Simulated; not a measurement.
Consider GdIn, space group P4/mmm.

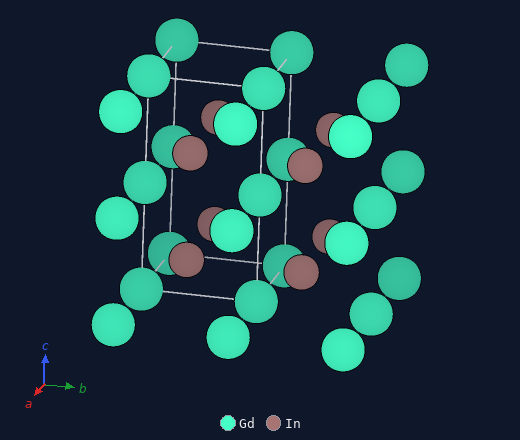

The structure (gadolinium teal, indium brown). 2×2×1 cells are drawn. Some periodic images of atoms are drawn too.

```xyz
4
Lattice="3.8300 0.0000 0.0000 0.0000 3.8300 0.0000 0.0000 0.0000 7.2800" Properties=species:S:1:pos:R:3 pbc="T T T"
Gd    0.0000    0.0000    0.0000
Gd    0.0000    0.0000    3.6400
In    1.9150    1.9150    1.8200
In    1.9150    1.9150    5.4600
```

Level of theory: PBEsol with U = 6 eV on Gd f; plane-wave spin-polarised DFT, collinear, default PAW files, self-consistent single point. Settings: cutoff 420 eV, 10×10×5 k-mesh, Fermi-Dirac occupations, smearing width 0.1 eV, search for lower states off, initial order antiferro q=(0,0,1/2) +-, supercell matrix ([1, 0, 0], [0, 1, 0], [0, 0, 2]), start orbitals atoms, starting moments 7 -7 0 0 μB. Functional: PBEsol with U = 6 eV on Gd f. The cell is a database entry; whether it is the phase that this substance takes at low temperature was not checked, so the results belong to this structure alone. The program's own search for lower states was off in the run that this rests on. The 4f shell is half filled, so it carries no orbital moment to first order.

Give the site moment at this level of theory.

By Hund's rule a half-filled 4f shell holds seven parallel spins, so Gd carries about 7 μB. Opposed moments of equal size cancel, so the cell has no net moment. Symmetry leaves 2 kinds of site among the 4 atoms, and equivalent atoms carry values of equal size. Of the site moment by atom, the largest in size is 7.26 μB, on Gd1.

Site moment by atom:

```
atom  site moment (μB)
 Gd1              7.26
 Gd2             -7.26
 In3              0.00
 In4              0.00
```

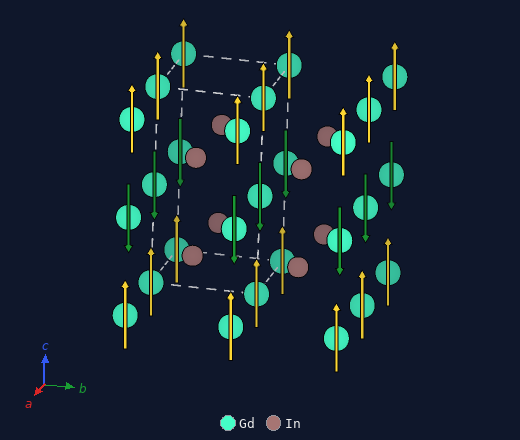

Site moment as arrows, the longest 7.26 μB. Up and down stand for the sign. Arrows give size and sign along the axis of quantisation, drawn up and down the page. The two directions have two colours. 2×2×1 cells are drawn.

The run (SCF, PBEsol+U, spin-polarised, GdIn, 4 atoms, k-mesh 10×10×5, cutoff 420 eV) took 7.5 s on 4 threads of Arm Neoverse V1, shared host.

[Logs and program files are shortened in this print: banners, set-up blocks, solver, clock and traceback lines can be left out without a mark of their own.]

[Logs are printed without paths, hosts, clocks, repeated set-up lines and the standing remarks that a program may print on its own settings, such as how far it seeks lower states.]

[Hosts, paths, dates, database ids (printed as entryN), source tags and the programs' standing remarks are cut or masked in the printed files.]

[Where a cell is said to come from a database of computed structures, the database is the Materials Project.]
